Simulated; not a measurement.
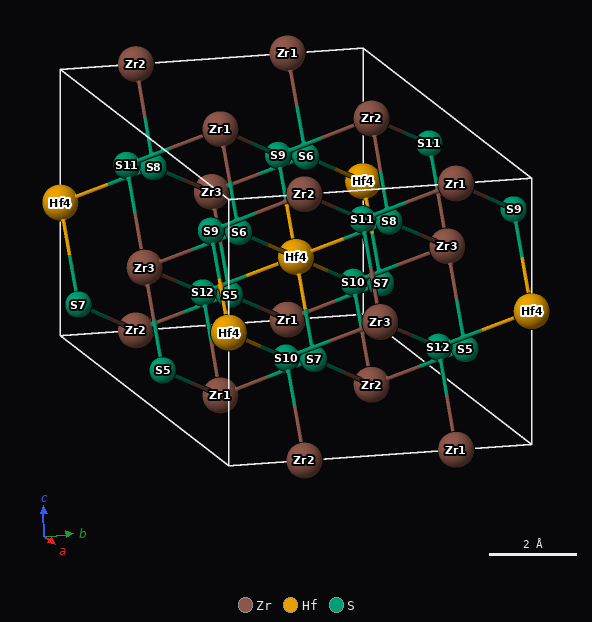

*The structure as given in the input (ball-and-stick view of the cell 2 times as large as that of the calculation, set on its symmetry axes, seen slightly off an axis; atoms are numbered from 1 in the order of the input). An atom can appear more than once, as a periodic image.*

**Run report: HfZr3S8, geometry relaxation (part 1 of 3)**

HfZr3S8 (C2/m, 12 atoms in the cell), computed with DFT PBE, scalar-relativistic, plane waves, PAW, no spin polarisation.

The structure was made by a generator, so it may or may not be a known phase. Figures and captions count atoms from 1; the log counts them from 0 in places.

Input:
```yaml
crystal:
  lattice:
    - [6.7693397356, -3.6775713881, 0.0004030644]
    - [6.7693397356, 3.6775713881, 0.0004030644]
    - [0.000286723, 0.0, 6.3674152285]
  atoms:
    - { symbol: Zr, position: [0.7503725577, 0.2496274423, 0.0] }
    - { symbol: Zr, position: [0.2496274423, 0.7503725577, 0.0] }
    - { symbol: Zr, position: [0.5, 0.5, 0.5] }
    - { symbol: Hf, position: [0.0, 0.0, 0.5] }
    - { symbol: S, position: [0.3929129323, 0.3929129323, 0.1663103035] }
    - { symbol: S, position: [0.6448958081, 0.1413299013, 0.6655240798] }
    - { symbol: S, position: [0.8930885297, 0.8930885297, 0.1693087428] }
    - { symbol: S, position: [0.1413299013, 0.6448958081, 0.6655240798] }
    - { symbol: S, position: [0.1069114703, 0.1069114703, 0.8306912572] }
    - { symbol: S, position: [0.3551041919, 0.8586700987, 0.3344759202] }
    - { symbol: S, position: [0.6070870677, 0.6070870677, 0.8336896965] }
    - { symbol: S, position: [0.8586700987, 0.3551041919, 0.3344759202] }
basis:
  ecutwfc: 420
kpoints:
  mp_grid: { grid: [4, 4, 4] }
hamiltonian:
  xc: pbe
scf:
  occupations: { method: fixed }
output:
  forces: true
  stress: true
  eigenvalues: true
relax:
  adjacent_minimum: "off"
  f_tol: 0.001
  max_steps: 60
  cell: { stress_tol: 0.01 }
```

Hardware: 4 threads of Arm Neoverse V2, 24 GiB of memory available, shared host.

Launch command:
```bash
dft run input.yaml --threads 4 --pin off --max-ram 8192MiB --backend cpu --events-out ev --progress --plain --runs-dir out
```

The program's output:
```
Engine: dft, aarch64-unknown-linux-gnu
Pseudopotentials: kind: paw
Pseudopotential: Zr, paw, valence charge 12, recommended cutoff 420 eV (normal), Zr.paw
Pseudopotential: Hf, paw, valence charge 26, recommended cutoff 420 eV (normal), Hf.paw
Pseudopotential: S, paw, valence charge 6, recommended cutoff 420 eV (normal), S.paw
Functional definition: PBE
  parameter kappa = 0.804
  parameter beta = 0.06672455060314922
  exchange = pbe_x(kappa = kappa, mu = beta*pi^2/3)
  correlation = pbe_c(beta = beta)
Crystal: 12 atoms, lattice volume = 317.030 Å³
Basis set: ecut = 420 eV, 6211 PW (Γ), exchange–correlation on 108×108×90 points (8 copies of the dense FFT grid, shifted against one another)
Bands: 67, of which v1, the nominal top of the filled ones, is band 55 counted from 1 (54 counted from 0)
Symmetry: 4 space group operations
Space group: C2/m (ITA 12), of the structure as read, at distance tolerance 6.8e-5 Å
k-points: 24 of 64
Non-local potential: Zr, projectors of the file, l = 0: 3, l = 1: 2, l = 2: 2, l = 3: 2
Non-local potential: Hf, projectors of the file, l = 0: 3, l = 1: 2, l = 2: 2, l = 3: 3
Non-local potential: S, projectors of the file, l = 0: 2, l = 1: 2, l = 2: 2
PAW form: soft (Blöchl's): semilocal exchange-correlation on the pseudo side does not see the compensation charge
PAW one-centre angular grid: Zr, 590 points (default); XC on 64 Gauss nodes
PAW one-centre angular grid: Hf, 590 points (default); XC on 64 Gauss nodes
PAW one-centre angular grid: S, 110 points (default); XC on 64 Gauss nodes
Initial density: superposition of atomic densities (neutral atoms: chi_scale 0, normalization atom), corrected by the library's trained network
Initial wavefunctions: pseudopotential atomic-orbital guess
Functional: x = pbe(κ = 0.804, μ = 0.2195149727645171), c = pbe(β = 0.06672455060314922)
SCF iter   1: F=—  HF=-35508.171252 eV  |F-HF|=—  |Δ(HF+E_count)|=         —  Δρ=1.28e-3  dr2=5.09e-3  ethr=1.77e-3  ⟨swp⟩=5.0  Hψ=4954  notcnv=0  defer=222
preconditioner: auto → Resta (q_TF=auto, 2.287 Å⁻¹)  ε∞=5.6  [insulator: Δε(μ)=1.127 eV  Ē_g=8.596 eV  n_scr=70 (ndim 8)  ℏωp=18.4 eV  f_vac=0.167  ε∞_Penn≈5.6]
SCF iter   2: F=—  HF=-35508.166921 eV  |F-HF|=—  |Δ(HF+E_count)|=   4.33e-3  Δρ=7.31e-4  dr2=1.39e-3  ethr=4.63e-6  ⟨swp⟩=2.5  Hψ=3216  notcnv=0  defer=239
SCF iter   3: F=—  HF=-35508.167769 eV  |F-HF|=—  |Δ(HF+E_count)|=   8.48e-4  Δρ=1.68e-4  dr2=3.06e-4  ethr=1.27e-6  ⟨swp⟩=2.0  Hψ=2332  notcnv=0  defer=239
SCF iter   4: F=—  HF=-35508.167792 eV  |F-HF|=—  |Δ(HF+E_count)|=   2.35e-5  Δρ=6.94e-5  dr2=3.54e-5  ethr=2.78e-7  ⟨swp⟩=2.0  Hψ=1994  notcnv=0  defer=158
SCF iter   5: F=—  HF=-35508.167896 eV  |F-HF|=—  |Δ(HF+E_count)|=   1.04e-4  Δρ=3.09e-5  dr2=5.84e-6  ethr=3.22e-8  ⟨swp⟩=2.0  Hψ=2374  notcnv=0  defer=158
SCF iter   6: F=—  HF=-35508.167897 eV  |F-HF|=—  |Δ(HF+E_count)|=   1.00e-6  Δρ=1.51e-5  dr2=9.79e-7  ethr=5.31e-9  ⟨swp⟩=2.0  Hψ=2764  notcnv=0  defer=158
SCF iter   7: F=—  HF=-35508.167897 eV  |F-HF|=—  |Δ(HF+E_count)|=   3.53e-8  Δρ=7.14e-6  dr2=2.13e-7  ethr=8.90e-10  ⟨swp⟩=2.0  Hψ=2755  notcnv=0  defer=158
SCF iter   8: F=-35508.167897 eV  HF=-35508.167897 eV  |F-HF|=2.74e-9  |Δ(HF+E_count)|=   2.37e-7  Δρ=2.25e-6  dr2=3.56e-8  ethr=9.09e-11  ⟨swp⟩=12.5  Hψ=7445  notcnv=0
SCF 1 converged in 8 iterations: F = -35508.167897 eV  dr2 = 3.56e-8
  greatest PAW one-centre occupation: 0.999 electrons in one spin orbital (limit 2), on the Hf atom at site 3 (counted from 0), in its partial waves of l = 0
relax step   1: F+E_penalty+E_count = -35508.16789750 eV  Δ(F+E_penalty+E_count) = +0.000e0 eV  max|allowed force component| = 4.188e-3 eV/Å  Δτ_max = 0.0000 Å  P = +0.004 GPa  Ω = 317.030 Å³  (8 SCF iters, dr2 threshold 1.00e-7 eV, accepted)
Crystal: 12 atoms, lattice volume = 317.173 Å³
Initial density: handed on by an earlier stage of this run
Initial wavefunctions: those handed on with the density
iter 1 solved again at ethr=5.33e-8 eV; its pass at ethr=3.10e-3 eV (dr2=5.86e-5 eV) is discarded
SCF iter   1: F=—  HF=-35508.167819 eV  |F-HF|=—  |Δ(HF+E_count)|=         —  Δρ=9.58e-5  dr2=6.02e-5  ethr=5.33e-8  ⟨swp⟩=2.1  Hψ=5771  notcnv=0  defer=160
preconditioner: auto → Resta (q_TF=auto, 2.287 Å⁻¹)  ε∞=5.6  [insulator: Δε(μ)=1.131 eV  Ē_g=8.585 eV  n_scr=70 (ndim 8)  ℏωp=18.4 eV  f_vac=0.167  ε∞_Penn≈5.6]
SCF iter   2: F=—  HF=-35508.167847 eV  |F-HF|=—  |Δ(HF+E_count)|=   2.81e-5  Δρ=4.40e-5  dr2=6.49e-6  ethr=5.33e-8  ⟨swp⟩=2.0  Hψ=2008  notcnv=0  defer=160
SCF iter   3: F=—  HF=-35508.167873 eV  |F-HF|=—  |Δ(HF+E_count)|=   2.63e-5  Δρ=1.57e-5  dr2=1.04e-6  ethr=5.90e-9  ⟨swp⟩=2.0  Hψ=2366  notcnv=0  defer=160
SCF iter   4: F=—  HF=-35508.167873 eV  |F-HF|=—  |Δ(HF+E_count)|=   2.69e-7  Δρ=7.95e-6  dr2=3.17e-7  ethr=9.44e-10  ⟨swp⟩=2.0  Hψ=2697  notcnv=0  defer=160
SCF iter   5: F=—  HF=-35508.167873 eV  |F-HF|=—  |Δ(HF+E_count)|=   2.56e-8  Δρ=2.40e-6  dr2=4.77e-8  ethr=2.88e-10  ⟨swp⟩=2.0  Hψ=2327  notcnv=0  defer=160
SCF iter   6: F=—  HF=-35508.167873 eV  |F-HF|=—  |Δ(HF+E_count)|=   2.18e-8  Δρ=1.03e-6  dr2=7.57e-9  ethr=4.34e-11  ⟨swp⟩=2.0  Hψ=2017  notcnv=0  defer=160
SCF iter   7: F=-35508.167873 eV  HF=-35508.167873 eV  |F-HF|=4.22e-10  |Δ(HF+E_count)|=   5.03e-9  Δρ=3.58e-7  dr2=7.92e-10  ethr=1.00e-12  ⟨swp⟩=7.6  Hψ=8679  notcnv=0
SCF 2 converged in 7 iterations: F = -35508.167873 eV  dr2 = 7.92e-10
relax step   2: F+E_penalty+E_count = -35508.16787281 eV  Δ(F+E_penalty+E_count) = +2.469e-5 eV  max|allowed force component| = 1.009e-2 eV/Å  Δτ_max = 0.0020 Å  P = +0.002 GPa  Ω = 317.173 Å³  energy of the carried Pulay correction = -1.360e-5 eV  (7 SCF iters, dr2 threshold 1.10e-9 eV, rejected (line search))
Crystal: 12 atoms, lattice volume = 317.116 Å³
iter 1 solved again at ethr=1.92e-8 eV; its pass at ethr=3.10e-3 eV (dr2=2.11e-5 eV) is discarded
SCF iter   1: F=—  HF=-35508.167837 eV  |F-HF|=—  |Δ(HF+E_count)|=         —  Δρ=6.33e-5  dr2=2.13e-5  ethr=1.92e-8  ⟨swp⟩=2.0  Hψ=5108  notcnv=0  defer=116
preconditioner: auto → Resta (q_TF=auto, 2.287 Å⁻¹)  ε∞=5.6  [insulator: Δε(μ)=1.131 eV  Ē_g=8.586 eV  n_scr=70 (ndim 8)  ℏωp=18.4 eV  f_vac=0.167  ε∞_Penn≈5.6]
SCF iter   2: F=—  HF=-35508.167874 eV  |F-HF|=—  |Δ(HF+E_count)|=   3.71e-5  Δρ=2.98e-5  dr2=2.28e-6  ethr=1.92e-8  ⟨swp⟩=2.0  Hψ=2006  notcnv=0  defer=116
SCF iter   3: F=—  HF=-35508.167900 eV  |F-HF|=—  |Δ(HF+E_count)|=   2.59e-5  Δρ=1.06e-5  dr2=3.53e-7  ethr=2.07e-9  ⟨swp⟩=2.0  Hψ=2671  notcnv=0  defer=116
SCF iter   4: F=—  HF=-35508.167900 eV  |F-HF|=—  |Δ(HF+E_count)|=   1.53e-7  Δρ=5.44e-6  dr2=1.00e-7  ethr=3.21e-10  ⟨swp⟩=2.0  Hψ=2704  notcnv=0  defer=116
SCF iter   5: F=—  HF=-35508.167900 eV  |F-HF|=—  |Δ(HF+E_count)|=   1.36e-8  Δρ=1.32e-6  dr2=1.22e-8  ethr=9.12e-11  ⟨swp⟩=2.6  Hψ=2409  notcnv=0  defer=116
SCF iter   6: F=—  HF=-35508.167900 eV  |F-HF|=—  |Δ(HF+E_count)|=   3.41e-9  Δρ=5.48e-7  dr2=2.19e-9  ethr=1.11e-11  ⟨swp⟩=2.0  Hψ=2017  notcnv=0  defer=116
SCF iter   7: F=—  HF=-35508.167900 eV  |F-HF|=—  |Δ(HF+E_count)|=   1.28e-9  Δρ=1.96e-7  dr2=2.71e-10  ethr=1.99e-12  ⟨swp⟩=2.0  Hψ=2203  notcnv=0  defer=116
SCF iter   8: F=—  HF=-35508.167900 eV  |F-HF|=—  |Δ(HF+E_count)|=  2.33e-10  Δρ=6.35e-8  dr2=2.90e-11  ethr=1.00e-12  ⟨swp⟩=2.0  Hψ=1905  notcnv=0  defer=116
SCF iter   9: F=-35508.167900 eV  HF=-35508.167900 eV  |F-HF|=0.00e0  |Δ(HF+E_count)|=  1.46e-11  Δρ=2.50e-8  dr2=4.16e-12  ethr=1.00e-12  ⟨swp⟩=9.9  Hψ=9116  notcnv=0
SCF 3 converged in 9 iterations: F = -35508.167900 eV  dr2 = 4.16e-12
relax step   3: F+E_penalty+E_count = -35508.16789965 eV  Δ(F+E_penalty+E_count) = -2.151e-6 eV  max|allowed force component| = 2.945e-4 eV/Å  Δτ_max = 0.0007 Å  P = +0.002 GPa  Ω = 317.116 Å³  energy of the carried Pulay correction = -8.209e-6 eV  (9 SCF iters, accepted)
Crystal: 12 atoms, lattice volume = 317.259 Å³
Basis set: ecut = 420 eV, 6219 PW (Γ), exchange–correlation on 108×108×90 points (8 copies of the dense FFT grid, shifted against one another)
iter 1 solved again at ethr=8.89e-9 eV; its pass at ethr=3.10e-3 eV (dr2=9.78e-6 eV) is discarded
SCF iter   1: F=—  HF=-35508.167857 eV  |F-HF|=—  |Δ(HF+E_count)|=         —  Δρ=3.56e-5  dr2=1.06e-5  ethr=8.89e-9  ⟨swp⟩=3.1  Hψ=5953  notcnv=0  defer=160
preconditioner: auto → Resta (q_TF=auto, 2.287 Å⁻¹)  ε∞=5.6  [insulator: Δε(μ)=1.131 eV  Ē_g=8.585 eV  n_scr=70 (ndim 8)  ℏωp=18.4 eV  f_vac=0.168  ε∞_Penn≈5.6]
SCF iter   2: F=—  HF=-35508.167892 eV  |F-HF|=—  |Δ(HF+E_count)|=   3.56e-5  Δρ=1.78e-5  dr2=2.17e-6  ethr=8.89e-9  ⟨swp⟩=2.0  Hψ=2024  notcnv=0  defer=160
SCF iter   3: F=—  HF=-35508.167892 eV  |F-HF|=—  |Δ(HF+E_count)|=   3.95e-7  Δρ=6.04e-6  dr2=3.81e-7  ethr=1.97e-9  ⟨swp⟩=2.0  Hψ=2370  notcnv=0  defer=160
SCF iter   4: F=—  HF=-35508.167892 eV  |F-HF|=—  |Δ(HF+E_count)|=   8.65e-8  Δρ=3.55e-6  dr2=9.75e-8  ethr=3.47e-10  ⟨swp⟩=2.0  Hψ=2745  notcnv=0  defer=160
SCF iter   5: F=—  HF=-35508.167892 eV  |F-HF|=—  |Δ(HF+E_count)|=   5.13e-9  Δρ=1.54e-6  dr2=1.43e-8  ethr=8.86e-11  ⟨swp⟩=2.0  Hψ=2348  notcnv=0  defer=160
SCF iter   6: F=—  HF=-35508.167892 eV  |F-HF|=—  |Δ(HF+E_count)|=   1.32e-8  Δρ=6.48e-7  dr2=2.40e-9  ethr=1.30e-11  ⟨swp⟩=2.4  Hψ=2414  notcnv=0  defer=160
SCF iter   7: F=—  HF=-35508.167892 eV  |F-HF|=—  |Δ(HF+E_count)|=   1.92e-9  Δρ=2.05e-7  dr2=1.47e-10  ethr=2.18e-12  ⟨swp⟩=2.0  Hψ=2022  notcnv=0  defer=160
SCF iter   8: F=—  HF=-35508.167892 eV  |F-HF|=—  |Δ(HF+E_count)|=  3.35e-10  Δρ=4.61e-8  dr2=1.07e-11  ethr=1.00e-12  ⟨swp⟩=2.0  Hψ=1868  notcnv=0  defer=160
SCF iter   9: F=-35508.167892 eV  HF=-35508.167892 eV  |F-HF|=0.00e0  |Δ(HF+E_count)|=  2.91e-11  Δρ=1.76e-8  dr2=1.56e-12  ethr=1.00e-12  ⟨swp⟩=9.4  Hψ=8699  notcnv=0
SCF 4 converged in 9 iterations: F = -35508.167892 eV  dr2 = 1.56e-12
relax step   4: F+E_penalty+E_count = -35508.16789200 eV  Δ(F+E_penalty+E_count) = +7.650e-6 eV  max|allowed force component| = 1.316e-3 eV/Å  Δτ_max = 0.0007 Å  P = +0.002 GPa  Ω = 317.259 Å³  energy of the carried Pulay correction = -2.181e-5 eV  (9 SCF iters, accepted)
Crystal: 12 atoms, lattice volume = 317.713 Å³
Basis set: ecut = 420 eV, 6223 PW (Γ), exchange–correlation on 108×108×90 points (8 copies of the dense FFT grid, shifted against one another)
iter 1 solved again at ethr=6.77e-8 eV; its pass at ethr=3.10e-3 eV (dr2=7.45e-5 eV) is discarded
SCF iter   1: F=—  HF=-35508.167819 eV  |F-HF|=—  |Δ(HF+E_count)|=         —  Δρ=1.09e-4  dr2=8.29e-5  ethr=6.77e-8  ⟨swp⟩=3.0  Hψ=6381  notcnv=0  defer=240
preconditioner: auto → Resta (q_TF=auto, 2.286 Å⁻¹)  ε∞=5.6  [insulator: Δε(μ)=1.131 eV  Ē_g=8.585 eV  n_scr=70 (ndim 8)  ℏωp=18.4 eV  f_vac=0.169  ε∞_Penn≈5.6]
SCF iter   2: F=—  HF=-35508.167849 eV  |F-HF|=—  |Δ(HF+E_count)|=   2.97e-5  Δρ=5.68e-5  dr2=2.07e-5  ethr=6.77e-8  ⟨swp⟩=2.0  Hψ=2000  notcnv=0  defer=160
SCF iter   3: F=—  HF=-35508.167834 eV  |F-HF|=—  |Δ(HF+E_count)|=   1.51e-5  Δρ=1.69e-5  dr2=3.14e-6  ethr=1.88e-8  ⟨swp⟩=2.0  Hψ=2384  notcnv=0  defer=160
SCF iter   4: F=—  HF=-35508.167864 eV  |F-HF|=—  |Δ(HF+E_count)|=   3.07e-5  Δρ=1.01e-5  dr2=6.90e-7  ethr=2.86e-9  ⟨swp⟩=2.0  Hψ=2745  notcnv=0  defer=160
SCF iter   5: F=—  HF=-35508.167865 eV  |F-HF|=—  |Δ(HF+E_count)|=   7.62e-8  Δρ=4.42e-6  dr2=1.18e-7  ethr=6.27e-10  ⟨swp⟩=2.0  Hψ=2749  notcnv=0  defer=160
SCF iter   6: F=—  HF=-35508.167865 eV  |F-HF|=—  |Δ(HF+E_count)|=   8.13e-8  Δρ=2.03e-6  dr2=1.75e-8  ethr=1.08e-10  ⟨swp⟩=2.0  Hψ=2365  notcnv=0  defer=160
SCF iter   7: F=—  HF=-35508.167865 eV  |F-HF|=—  |Δ(HF+E_count)|=   2.58e-8  Δρ=5.07e-7  dr2=9.74e-10  ethr=1.59e-11  ⟨swp⟩=2.0  Hψ=2132  notcnv=0  defer=160
SCF iter   8: F=-35508.167865 eV  HF=-35508.167865 eV  |F-HF|=1.89e-10  |Δ(HF+E_count)|=   2.80e-9  Δρ=1.39e-7  dr2=8.69e-11  ethr=1.00e-12  ⟨swp⟩=7.3  Hψ=8935  notcnv=0
SCF 5 converged in 8 iterations: F = -35508.167865 eV  dr2 = 8.69e-11
relax step   5: F+E_penalty+E_count = -35508.16786466 eV  Δ(F+E_penalty+E_count) = +2.734e-5 eV  max|allowed force component| = 1.057e-3 eV/Å  Δτ_max = 0.0021 Å  P = +0.000 GPa  Ω = 317.713 Å³  energy of the carried Pulay correction = -6.505e-5 eV  (8 SCF iters, dr2 threshold 1.08e-10 eV, accepted)
Crystal: 12 atoms, lattice volume = 318.022 Å³
iter 1 solved again at ethr=3.73e-8 eV; its pass at ethr=3.10e-3 eV (dr2=4.10e-5 eV) is discarded
```

The PBE cell relaxation behind this (12 atoms in its input) took 90 s of wall time on 4 threads of Arm Neoverse V2. The machine was shared, so the time is rough. The program was a development build.
